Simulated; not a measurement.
# Optical response of HfPI (model structure), part 2 of 3

What colour and refractive index does HfPI (model structure) have at this level of theory? The cell was made here by substitution or stacking, whether or not such a phase is known. It was built so: All N replaced by P in the R-3m structure of HfIN.

DFT, PBE, plane-wave PAW, default files, scalar-relativistic, independent-particle optical response without local fields.

So far: Starting point; Relaxation. The relaxed cell has a = 4.200, c = 35.836 Å (conventional setting).

## (3) Ground state and bands

First the ground state: is it a metal or has it a gap?

This step: DFT, PBE, plane-wave PAW, default files, scalar-relativistic, ground state.

input.yaml

```yaml
crystal:
  lattice:
    - [2.1001454836, 1.212519562, 11.9451857932]
    - [-2.1001454836, 1.212519562, 11.9451857932]
    - [0.0, -2.4250391189, 11.9451857937]
  atoms:
    - { symbol: Hf, position: [0.2149671113, 0.2149671113, 0.2149671113] }
    - { symbol: Hf, position: [0.7850328887, 0.7850328887, 0.7850328887] }
    - { symbol: I, position: [0.6049701215, 0.6049701215, 0.6049701215] }
    - { symbol: I, position: [0.3950298785, 0.3950298785, 0.3950298785] }
    - { symbol: P, position: [0.8591354456, 0.8591354456, 0.8591354456] }
    - { symbol: P, position: [0.1408645544, 0.1408645544, 0.1408645544] }
kpoints:
  mp_grid: { grid: [6, 6, 6] }
  band_path:
    path:
      - [[0.0, 0.0, 0.0], [0.5, 0.0, 0.0], [0.5, 0.17353578, -0.17353578]]
      - [[0.82646422, 0.5, 0.17353578], [0.5, 0.5, 0.5], [0.0, 0.0, 0.0], [0.33676789, 0.0, -0.33676789]]
      - [[0.66323211, 0.33676789, 0.0], [0.5, 0.5, 0.0], [0.66323211, 0.66323211, 0.17353578], [0.5, 0.5, 0.5]]
      - [[0.5, 0.0, 0.0], [0.82646422, 0.33676789, 0.33676789]]
    npoints: 7
scf:
  occupations: { method: fermi_dirac, width: 0.05 }
  n_extra_bands: 10
hamiltonian:
  xc: pbe
  pseudopotentials: { kind: paw }
output:
  forces: true
  stress: true
  populations: true
  write_bands: true
  write_density: true
  write_potential: true
  elf: true
  volumetric_format: npy
```

On the command line:

```sh
$ dft run input.yaml --threads 2 --pin off --max-ram 5120MiB --backend cpu --events-out ev --progress --plain --runs-dir out
```

Numbers of over 12 decimals in the logs are rounded to 6 here.

Log:

```text
[...]
Crystal: 6 atoms, lattice volume = 182.508 Å³
Basis set: ecut = 420 eV, 3543 PW (Γ), FFT grids on a1−a2, a2, −a2+a3, exchange–correlation on 60×180×60 points (8 copies of the dense FFT grid, shifted against one another)
Bands: 58, of which v1, the nominal top of the filled ones, is band 48 counted from 1 (47 counted from 0)
Symmetry: 12 space group operations
[...]
k-points: 32 of 216
[...]
SCF iter   1: F=—  HF=-47984.690096 eV  |F-HF|=—  |Δ(HF+E_count)|=         —  Δρ=3.41e-3  dr2=4.29e-2  ethr=1.77e-3  ⟨swp⟩=7.3  Hψ=7204  notcnv=0  defer=13
[...]
SCF iter   8: F=-47984.685031 eV  HF=-47984.685031 eV  |F-HF|=1.21e-7  |Δ(HF+E_count)|=   1.14e-6  Δρ=3.72e-6  dr2=4.77e-8  ethr=1.04e-10  ⟨swp⟩=17.4  Hψ=14976  notcnv=0
SCF 1 converged in 8 iterations: F = -47984.685031 eV  dr2 = 4.77e-8
[...]
NSCF: frozen V_eff on 67 k-points
SCF converged after 8 iterations
Free energy (F): -47984.685031 eV
[...]
Internal energy: -47984.685024 eV  (E = F + TS)
E sigma→0 (E₀):  -47984.685027 eV
Entropy (-TS):   -0.000007 eV (-0.001 meV/atom)
Fermi energy:    8.983181 eV
[...]
--- Forces (eV/Å), atoms counted from 1 ---
  atom   1  Hf     0.00000000     0.00000000     0.00714881
  atom   2  Hf     0.00000000    -0.00000000    -0.00714881
  atom   3  I      0.00000000    -0.00000000    -0.00513008
  atom   4  I      0.00000000     0.00000000     0.00513008
  atom   5  P      0.00000000     0.00000000     0.00370110
  atom   6  P      0.00000000    -0.00000000    -0.00370110
  max |Σ_I F_I| component: 2.17e-18 eV/Å
--- Stress (GPa, compression-positive) ---
        0.021858       0.000000      -0.000000
        0.000000       0.021858      -0.000000
        0.000000      -0.000000       0.005326
  P = ⅓ Tr σ = 0.0163 GPa (0.163 kbar)
--- Band table (eV; the first three rows and the last of 32) ---
  k-point 0: bands = [... 44 lower, 7.2016, 7.5011, 7.5011, 8.5371, 9.6709, 9.6709, 10.4333, 10.4333, ... 6 higher]
  k-point 1: bands = [... 44 lower, 6.8043, 7.2584, 7.5130, 8.4080, 9.8373, 9.9693, 10.3380, 10.6367, ... 6 higher]
  k-point 2: bands = [... 44 lower, 6.4466, 7.4401, 7.7840, 8.1300, 9.8967, 10.4467, 10.4780, 10.9826, ... 6 higher]
  k-point 31: bands = [... 44 lower, 7.2203, 7.4853, 7.4853, 8.3351, 9.6714, 9.6714, 10.4342, 10.4342, ... 6 higher]
--- Löwdin populations: 6 sites ---
  site symbol       q [e]
     0     Hf     25.4018
     1     Hf     25.4018
     2      I     17.1297
     3      I     17.1297
     4      P      5.3407
     5      P      5.3407
  spilling = 0.002662 (of n_electrons = 96.000000)
```

It took 5.7 s on 2 threads of AMD EPYC 9R45, shared host; peak memory 0.84 GiB.

In the SCF lines HF is the Harris–Foulkes energy and dr2 the Hartree energy of the density residual, in eV; the loop may stop once dr2 is under the threshold and the program's other checks hold. Hψ counts applications of the Hamiltonian.

Numbers from this step:

```
free energy                  : -47984.6850 eV
Fermi energy                 : 8.983 eV
gap by band count            : 0.9583 eV
electrons                    : 96
symmetry operations          : 12
pressure                     : 0.01635 GPa
volume                       : 182.5 Å³
gap on the path              : 0.9375 eV
least direct gap on the path : 1.134 eV
```

There is a gap, 0.94 eV on the path, so no carriers' term is needed. The cell is left with a pressure of 0.0 GPa and forces up to 0.01 eV/Å after its relaxation.

Electronic bands along the path, in eV, zero at the Fermi level; v1 is the highest filled band, c1 the lowest empty one:

| point | v4 | v3 | v2 | v1 | c1 | c2 | c3 | c4 |
| --- | --- | --- | --- | --- | --- | --- | --- | --- |
| Γ | -1.78 | -1.48 | -1.48 | -0.45 | 0.69 | 0.69 | 1.45 | 1.45 |
| L | -2.80 | -1.71 | -0.85 | -0.74 | 0.52 | 1.48 | 1.70 | 2.09 |
| B1 | -2.86 | -1.34 | -1.27 | -0.98 | 0.79 | 1.22 | 1.73 | 1.83 |
| jump to B | -2.86 | -1.34 | -1.27 | -0.98 | 0.79 | 1.22 | 1.73 | 1.83 |
| Z | -1.76 | -1.50 | -1.50 | -0.65 | 0.69 | 0.69 | 1.45 | 1.45 |
| Γ | -1.78 | -1.48 | -1.48 | -0.45 | 0.69 | 0.69 | 1.45 | 1.45 |
| X | -2.87 | -1.32 | -1.29 | -0.98 | 0.78 | 1.23 | 1.73 | 1.83 |
| jump to Q | -2.87 | -1.32 | -1.29 | -0.98 | 0.78 | 1.23 | 1.73 | 1.83 |
| F | -2.83 | -1.67 | -0.85 | -0.69 | 0.51 | 1.49 | 1.70 | 2.24 |
| P1 | -2.82 | -1.68 | -0.85 | -0.70 | 0.52 | 1.49 | 1.70 | 2.20 |
| Z | -1.76 | -1.50 | -1.50 | -0.65 | 0.69 | 0.69 | 1.45 | 1.45 |
| jump to L | -2.80 | -1.71 | -0.85 | -0.74 | 0.52 | 1.48 | 1.70 | 2.09 |
| P | -2.82 | -1.68 | -0.85 | -0.70 | 0.52 | 1.49 | 1.70 | 2.20 |

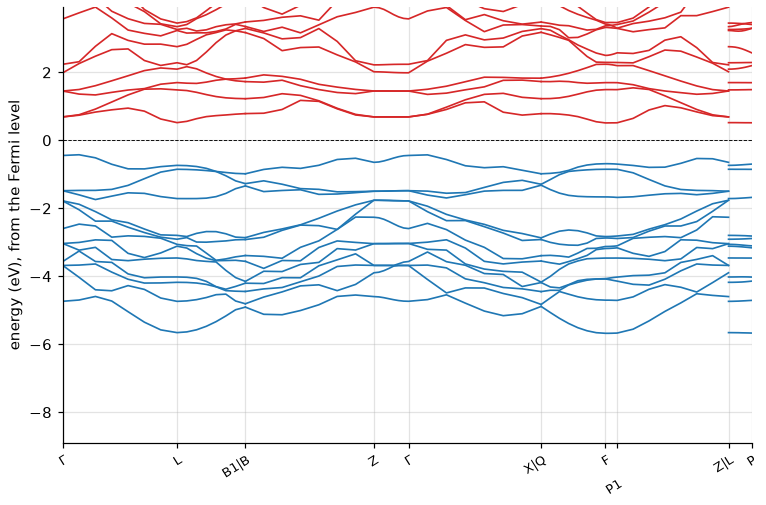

Electronic bands along the path; lines of filled and empty bands in two colours.

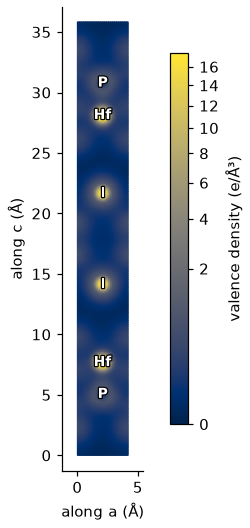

Valence density in the ac plane of the conventional cell at fractional y = 0.000, with atoms of Hf and I and P within 0.2 Å of it. It is the smooth field of the valence electrons, not physical close to the nuclei. The map starts off the cell's origin, so that atoms lie inside it. The colour scale is stretched toward low values.

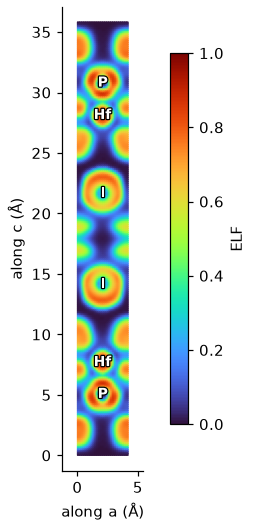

ELF in the ac plane of the conventional cell at fractional y = 0.000, with atoms of Hf and I and P within 0.2 Å of it. It is the smooth field of the valence electrons, not physical close to the nuclei. The map starts off the cell's origin, so that atoms lie inside it.

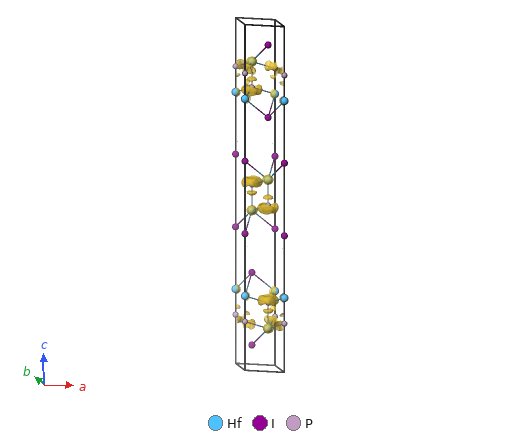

Surface of ELF = 0.8. Bonds to atoms that aren't drawn are left out.

## (4) Spectrum

The spectrum is a sum over vertical transitions between filled and empty bands at the fixed density, so many empty bands are needed.

This step: DFT, PBE, plane-wave PAW, default files, scalar-relativistic, independent-particle optical response without local fields.

input.yaml, the sections that differ from step 3:

```yaml
kpoints:
  mp_grid: { grid: [6, 6, 6] }
scf:
  occupations: { method: fixed }
output:
  optics:
    e_range: [0, 30]
    de: 0.05
    sigma: 0.15
    nscf_kmesh: { grid: [8, 8, 8] }
    bands: auto
# crystal, hamiltonian: as in step 3
```

Log:

```text
[...]
Crystal: 6 atoms, lattice volume = 182.508 Å³
Basis set: ecut = 420 eV, 3543 PW (Γ), FFT grids on a1−a3, a2−a3, a3
Bands: 58, of which v1, the nominal top of the filled ones, is band 48 counted from 1 (47 counted from 0)
Symmetry: 12 space group operations
[...]
k-points: 32 of 216
[...]
SCF iter   1: F=—  HF=-47984.690033 eV  |F-HF|=—  |Δ(HF+E_count)|=         —  Δρ=3.41e-3  dr2=4.16e-2  ethr=1.77e-3  ⟨swp⟩=5.6  Hψ=5810  notcnv=0  defer=242
[...]
SCF iter  12: F=-47984.685043 eV  HF=-47984.685043 eV  |F-HF|=1.46e-11  |Δ(HF+E_count)|=  7.28e-11  Δρ=5.34e-8  dr2=7.74e-12  ethr=1.00e-12  ⟨swp⟩=12.2  Hψ=8453  notcnv=0
SCF 1 converged in 12 iterations: F = -47984.685043 eV  dr2 = 7.74e-12
[...]
output.optics: what the bands over the 214 summed would add to eps1, eps2 and the energy-loss function is held between a lower and an upper bound (5 Lanczos steps). eps1, eps2 and their loss function (loss_summed_bands) are given on every row as the summed bands alone make them. Along an axis, on a row where the two bounds hold the loss function to about 1 % of the greater of itself and 0.5 % of |1/eps|, its cell (loss_completed) is given, with the completed eps1 and eps2 that it is formed of (a cell that is left empty reads nan in the table and null in the record). The two bounds hold it so along every axis on all 601 rows up to 30.000 eV. [rest of the remark cut]
SCF converged after 12 iterations
Free energy (F): -47984.685043 eV
[...]
Internal energy: -47984.685043 eV  (E = F + TS)
E sigma→0 (E₀):  -47984.685043 eV
Fermi energy:    8.537122 eV
[...]
--- Band table (eV; the first three rows and the last of 32) ---
  k-point 0: bands = [... 44 lower, 7.2015, 7.5010, 7.5010, 8.5371, 9.6708, 9.6708, 10.4333, 10.4333, ... 6 higher]
  k-point 1: bands = [... 44 lower, 6.8042, 7.2584, 7.5130, 8.4080, 9.8373, 9.9693, 10.3379, 10.6367, ... 6 higher]
  k-point 2: bands = [... 44 lower, 6.4466, 7.4401, 7.7840, 8.1299, 9.8967, 10.4467, 10.4780, 10.9826, ... 6 higher]
  k-point 31: bands = [... 44 lower, 7.2203, 7.4853, 7.4853, 8.3351, 9.6714, 9.6714, 10.4342, 10.4342, ... 6 higher]
```

It took 3.7 min on 2 threads; peak memory 3.4 GiB; 5.9 min of CPU time.

This step gave:

* electronic dielectric constant ε∞, mean over x, y and z (by symmetry where fewer were run): 10.94
* absorption onset, first axis (α over 10⁴ cm⁻¹, or the direct gap if that lies higher): 1.134 eV
* main peak of Im epsilon, first axis: 2.377 eV
* centre of weight of the strongest loss peak in the window: 17.30 eV
* photocurrent from vertical transitions in a film 500 nm thick on a perfect mirror (two passes), AM1.5G, no front reflection, all carriers collected: 43.19 mA/cm²
* least direct gap on the mesh: 1.134 eV
* bands summed: 214
* spectra valid up to: 44.40 eV
* program's estimate of the k-sum error in Im epsilon: 0.13 %
* electrons in the f-sum: 71.40

The Im ε has structure finer than the step of the table below, so its rows give means over 2.5 eV, whole bins alone (the curve runs from 0 to 30 eV). Peaks (eV: height): E ∥ x or y 2.40: 24.0, 6.15: 9.14; E ∥ z 2.65: 10.0, 3.45: 7.46, 4.35: 16.2, 6.40: 11.6, 9.50: 3.57.

Table of Im ε by photon energy; means over each step:

| photon energy (eV) | E ∥ x or y | E ∥ z |
| --- | --- | --- |
| 2.5 | 9.31 | 4.73 |
| 5.0 | 7.41 | 9.03 |
| 7.5 | 4.62 | 5.36 |
| 10.0 | 2.93 | 2.78 |
| 12.5 | 1.28 | 1.30 |
| 15.0 | 0.609 | 0.638 |
| 17.5 | 0.311 | 0.301 |
| 20.0 | 0.189 | 0.161 |
| 22.5 | 0.126 | 0.101 |
| 25.0 | 0.108 | 0.0932 |
| 27.5 | 0.0794 | 0.0892 |

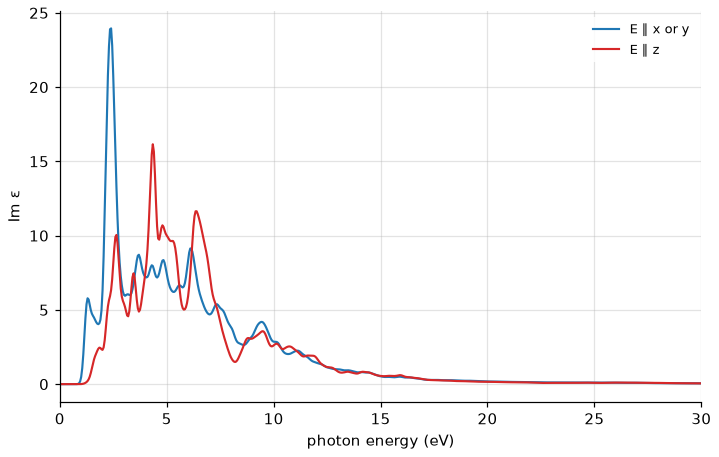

Im ε against photon energy.

The Re ε by photon energy:

| photon energy (eV) | E ∥ x or y | E ∥ z |
| --- | --- | --- |
| 0 | 12.0 | 8.92 |
| 2 | 20.4 | 11.9 |
| 4 | 3.54 | 11.0 |
| 6 | 2.44 | 3.95 |
| 8 | -1.62 | -2.37 |
| 10 | -1.40 | -0.831 |
| 12 | -1.11 | -1.30 |
| 14 | -0.463 | -0.341 |
| 16 | -0.127 | -0.182 |
| 18 | 0.185 | 0.144 |
| 20 | 0.384 | 0.379 |
| 22 | 0.540 | 0.538 |
| 24 | 0.675 | 0.693 |
| 26 | 0.761 | 0.796 |
| 28 | 0.864 | 0.867 |
| 30 | 1.01 | 1.03 |

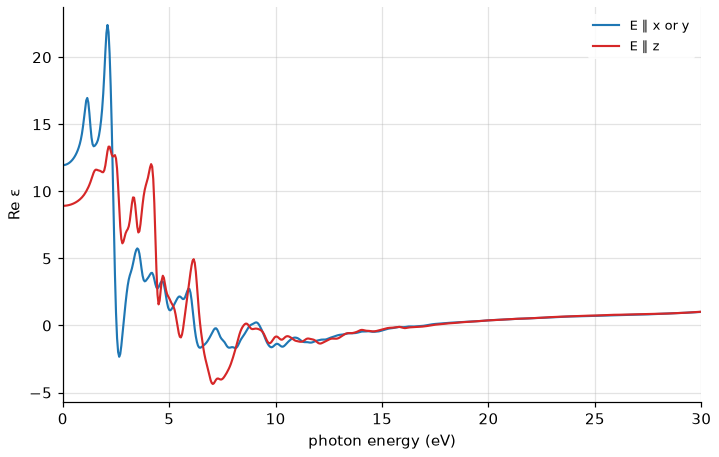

Re ε against photon energy.

Table of loss function −Im 1/ε at q → 0 by energy loss; read off at these points:

| energy loss (eV) | E ∥ x or y | E ∥ z |
| --- | --- | --- |
| 0.0 | 0 | 0 |
| 2.0 | 0.0139 | 0.0156 |
| 4.0 | 0.112 | 0.0422 |
| 6.0 | 0.110 | 0.117 |
| 8.0 | 0.220 | 0.204 |
| 10.0 | 0.282 | 0.348 |
| 12.0 | 0.436 | 0.366 |
| 14.0 | 0.939 | 1.10 |
| 16.0 | 1.93 | 1.56 |
| 17.2 | 3.38 | 3.42 |
| 17.4 | 3.14 | 3.57 |
| 18.0 | 2.53 | 3.03 |
| 20.0 | 0.997 | 0.959 |
| 22.0 | 0.432 | 0.378 |
| 24.0 | 0.254 | 0.179 |
| 26.0 | 0.164 | 0.162 |
| 28.0 | 0.0921 | 0.110 |
| 30.0 | 0.0518 | 0.0495 |

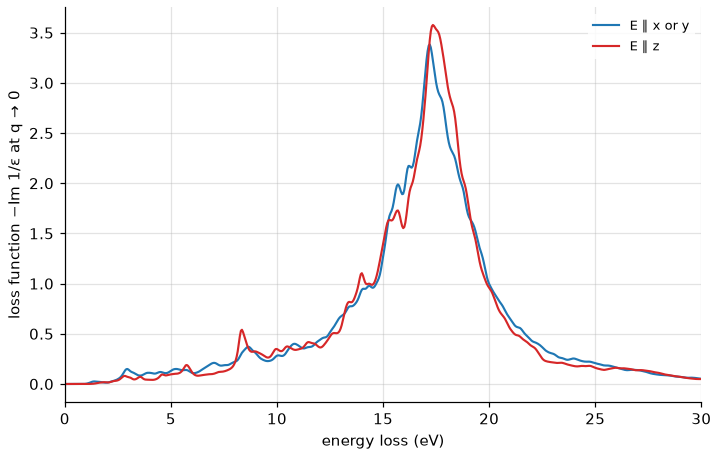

Loss function −Im 1/ε at q → 0 against energy loss.

The reflectivity at normal incidence has structure finer than the step of the table below, so its rows give means over 1 eV, whole bins alone (the curve runs from 0 to 30 eV). Peaks (eV: height): E ∥ x or y 2.5: 53.5, 6.3: 42.4, 8.2: 39.9, 10.3: 41.1, 12.4: 42.0; E ∥ z 2.6: 37.2, 4.4: 45.9, 7.8: 58.3, 13.0: 46.3, 14.8: 35.7.

Reflectivity at normal incidence against photon energy; means over each step:

| photon energy (eV) | E ∥ x or y (%) | E ∥ z (%) |
| --- | --- | --- |
| 1 | 34.5 | 26.9 |
| 2 | 42.8 | 32.1 |
| 3 | 35.3 | 31.0 |
| 4 | 31.9 | 35.8 |
| 5 | 31.9 | 39.2 |
| 6 | 35.6 | 33.8 |
| 7 | 35.7 | 51.5 |
| 8 | 37.7 | 47.4 |
| 9 | 26.6 | 26.1 |
| 10 | 38.7 | 33.7 |
| 11 | 35.8 | 34.9 |
| 12 | 40.8 | 40.2 |
| 13 | 37.8 | 42.2 |
| 14 | 34.0 | 32.9 |
| 15 | 35.6 | 32.1 |
| 16 | 26.6 | 26.8 |
| 17 | 23.6 | 27.0 |
| 18 | 13.9 | 16.8 |
| 19 | 9.18 | 9.93 |
| 20 | 5.89 | 5.90 |
| 21 | 3.77 | 3.71 |
| 22 | 2.54 | 2.49 |
| 23 | 1.65 | 1.44 |
| 24 | 1.07 | 0.909 |
| 25 | 0.776 | 0.608 |
| 26 | 0.531 | 0.396 |
| 27 | 0.333 | 0.288 |
| 28 | 0.174 | 0.175 |
| 29 | 0.0625 | 0.0600 |

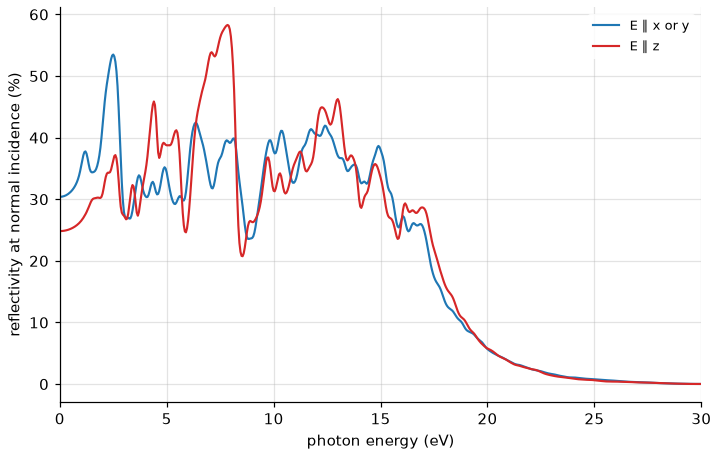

Reflectivity at normal incidence, plotted against photon energy.

Refractive index n and extinction k against photon energy:

| photon energy (eV) | n, E ∥ x or y | k, E ∥ x or y | n, E ∥ z | k, E ∥ z |
| --- | --- | --- | --- | --- |
| 0.0 | 3.46 | 0 | 2.99 | 0 |
| 2.5 | 3.30 | 3.15 | 3.69 | 1.09 |
| 5.0 | 2.08 | 1.78 | 2.47 | 2.02 |
| 7.5 | 1.44 | 1.78 | 0.952 | 2.21 |
| 10.0 | 0.944 | 1.51 | 0.976 | 1.34 |
| 12.5 | 0.513 | 1.10 | 0.504 | 1.14 |
| 15.0 | 0.369 | 0.713 | 0.406 | 0.683 |
| 17.5 | 0.461 | 0.311 | 0.409 | 0.330 |
| 20.0 | 0.635 | 0.140 | 0.629 | 0.130 |
| 22.5 | 0.759 | 0.0822 | 0.760 | 0.0564 |
| 25.0 | 0.849 | 0.0639 | 0.862 | 0.0521 |
| 27.5 | 0.912 | 0.0431 | 0.922 | 0.0512 |
| 30.0 | 1.01 | 0.0264 | 1.01 | 0.0258 |

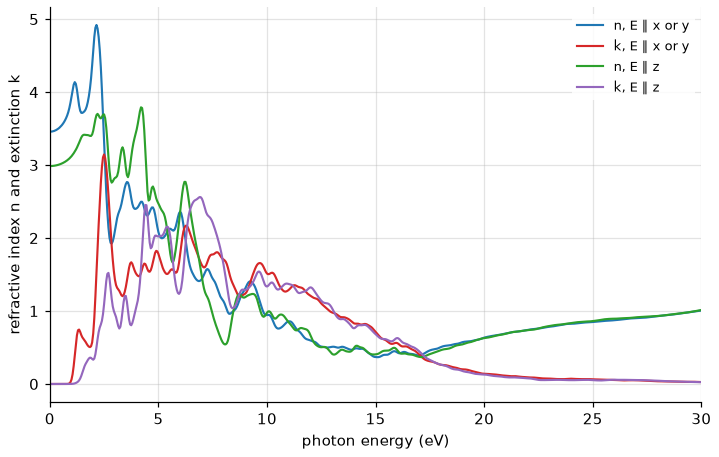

Refractive index n and extinction k, plotted against photon energy.

From ε follow the optical constants at some laser and lamp lines:

| wavelength (nm) | n xy | k xy | R (%) xy | 1/α xy | n z | k z | R (%) z | 1/α z |
| --- | --- | --- | --- | --- | --- | --- | --- | --- |
| 1550 | 3.68 | 0.000 | 32.8 | 293 µm | 3.07 | 0.000 | 25.8 | over 1 mm |
| 1064 | 4.13 | 0.437 | 37.7 | 193 nm | 3.19 | 0.010 | 27.4 | 8.5 µm |
| 800 | 3.72 | 0.618 | 34.4 | 103 nm | 3.41 | 0.202 | 30.1 | 315 nm |
| 450 | 2.00 | 2.328 | 44.5 | 15 nm | 2.91 | 1.433 | 32.9 | 25 nm |
| 405 | 2.21 | 1.347 | 27.1 | 24 nm | 2.84 | 0.904 | 27.0 | 36 nm |
| 248 | 2.09 | 1.785 | 34.3 | 11 nm | 2.47 | 2.022 | 38.8 | 9.8 nm |
| 193 | 1.66 | 2.095 | 42.1 | 7.3 nm | 2.46 | 2.345 | 43.7 | 6.5 nm |

Rows near the edge hang on the gap, which this functional as a rule makes too small, and phonon-assisted absorption is left out.

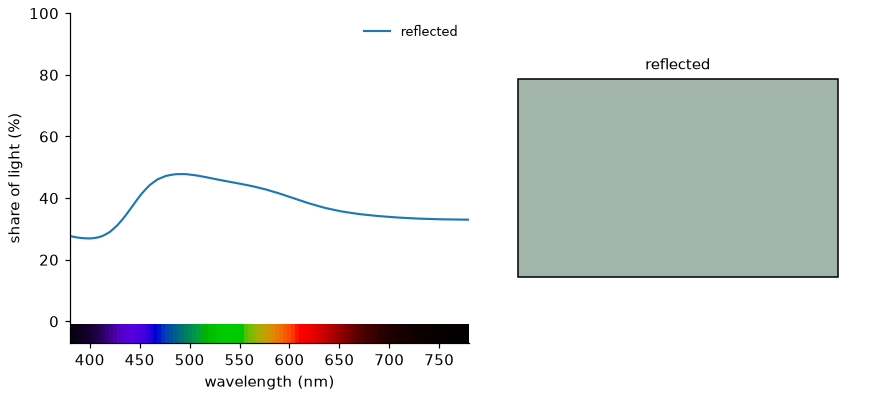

Light reflected across the visible range, with the colour that it makes of daylight (sRGB).

In reflection the computed colour is faintly green: x = 0.305, y = 0.345, luminous reflectivity 44 %.

The f-sum over the summed bands holds 71.4 of the cell's 96 electrons outside the frozen cores, 68 of which lie in bands more than 12 eV below the Fermi level, whose transitions come at higher energies. Up to 30 eV the strength has a mean oscillator energy of 4.9 eV, well above the main peak, so higher transitions carry much of it.

(Part 2 of 3 ends here.)

[Logs are printed without paths, hosts, clocks, repeated set-up lines and the standing remarks that a program may print on its own settings, such as how far it seeks lower states.]

[Hosts, paths, dates, database ids (printed as entryN), source tags and the programs' standing remarks are cut or masked in the printed files.]
